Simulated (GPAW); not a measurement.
Consider CaSi2 (P-3m1).

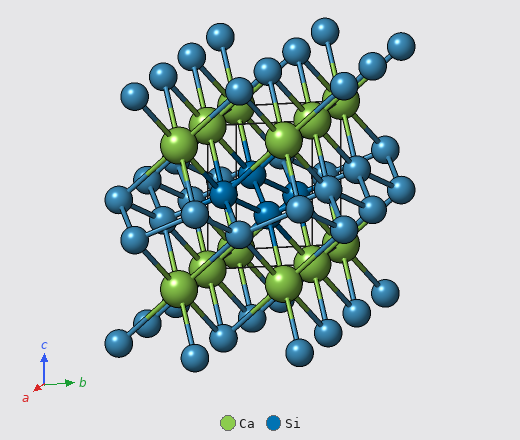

The structure (calcium green, silicon blue). 2×1×1 cells are drawn. Some periodic images of atoms are drawn too.

```xyz
3
Lattice="3.8500 0.0000 0.0000 -1.9250 3.3342 0.0000 0.0000 0.0000 5.2000" Properties=species:S:1:pos:R:3 pbc="T T T"
Ca    0.0000    0.0000    0.0000
Si    1.9250    1.1114    3.1200
Si    0.0000    2.2228    2.0800
```

Absorber: atom 2, with 3 Si at 2.45 Å and 3 Ca at 3.04 Å (distorted octahedral, site symmetry 3m). Method: GPAW, LDA, excited-electron core hole (neutral cell), 18-atom cell with 6.7 Å between holes, 4×4×2 k points, dipole transitions, Gaussian full width 0.9 eV up to 4 eV, rising linearly to 3.5 eV at 25 eV.

Predict the near-edge structure at the Si K edge.

Main maxima up to 24 eV above the zero (height): 1.0 eV (1.70), 4.3 eV (1.30), 10.4 eV (1.06) and 19.3 eV (0.83). A K edge sees empty p states on the absorber. The total-energy difference is 1843.43 eV. One term is added: -14.86 eV, since the hole is spin-paired here and a spin-polarised one costs that much less in the free atom (computed apart). The photon energy is then 1828.57 eV. The tabulated edge of the element is 1839 eV. The functional leaves an error in such absolute values: in the free atom LDA prices this hole 7.8 eV below PBE (computed apart), and PBE is itself good to a few eV.

The Si K spectrum (energy from the lowest empty level; intensity scaled to a mean of 1 over the first 20 eV; polarised curves are means over the symmetry-equivalent atoms):

| E (eV) | isotropic | ε ⊥ c | ε ∥ c |
| --- | --- | --- | --- |
| -2.0 | 0.00 | 0.00 | 0.00 |
| -0.5 | 0.14 | 0.11 | 0.21 |
| 1.0 | 1.70 | 1.87 | 1.35 |
| 2.5 | 0.85 | 0.97 | 0.60 |
| 4.0 | 1.28 | 1.20 | 1.42 |
| 5.5 | 1.18 | 1.03 | 1.48 |
| 7.0 | 1.11 | 1.18 | 0.99 |
| 8.5 | 1.08 | 1.14 | 0.98 |
| 10.0 | 1.04 | 1.16 | 0.80 |
| 11.5 | 0.92 | 0.93 | 0.90 |
| 13.0 | 0.79 | 0.79 | 0.78 |
| 14.5 | 0.80 | 0.79 | 0.82 |
| 16.0 | 0.76 | 0.77 | 0.74 |
| 17.5 | 0.76 | 0.79 | 0.69 |
| 19.0 | 0.83 | 0.86 | 0.77 |
| 20.5 | 0.81 | 0.83 | 0.78 |
| 22.0 | 0.78 | 0.75 | 0.83 |
| 23.5 | 0.71 | 0.63 | 0.87 |
| 25.0 | 0.64 | 0.57 | 0.79 |
| 26.5 | 0.66 | 0.64 | 0.69 |
| 28.0 | 0.74 | 0.76 | 0.70 |

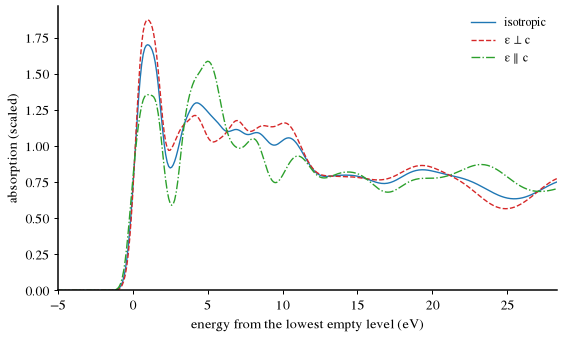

The Si K edge.

The mesh is coarse (0.30 Å⁻¹ between points), so small maxima may be mesh ripples. The structure is a published determination, not relaxed.

Wall times of the underlying runs (GPAW, LDA, CaSi2, cutoff 430 eV), all on 4 MPI ranks of Arm Neoverse V2, shared host:

| run | atoms | k-mesh | spectrum's k-mesh | empty bands | core hole | wall time |
| --- | --- | --- | --- | --- | --- | --- |
| SCF | 3 | 7×7×5 | – | – | – | 5.4 s |
| core-level spectrum | 18 | 3×3×2 | 4×4×2 | 240 | XCH | 7.1 min |

[Banner, clock and machine lines of the logs are left out without a mark of their own.]

[Logs are printed without paths, hosts, clocks, repeated set-up lines and the standing remarks that a program may print on its own settings, such as how far it seeks lower states.]

[Hosts, paths, dates, database ids (printed as entryN), source tags and the programs' standing remarks are cut or masked in the printed files.]

[Lists of maxima count a maximum above −3 eV only where it reaches 4 % of the highest in the window and stands out from its surroundings by 2 % of it (1.5 % where it reaches 55 %); shoulders and weaker maxima are passed over, and of the rest the first, up to two pre-edge ones and the few strongest are named.]
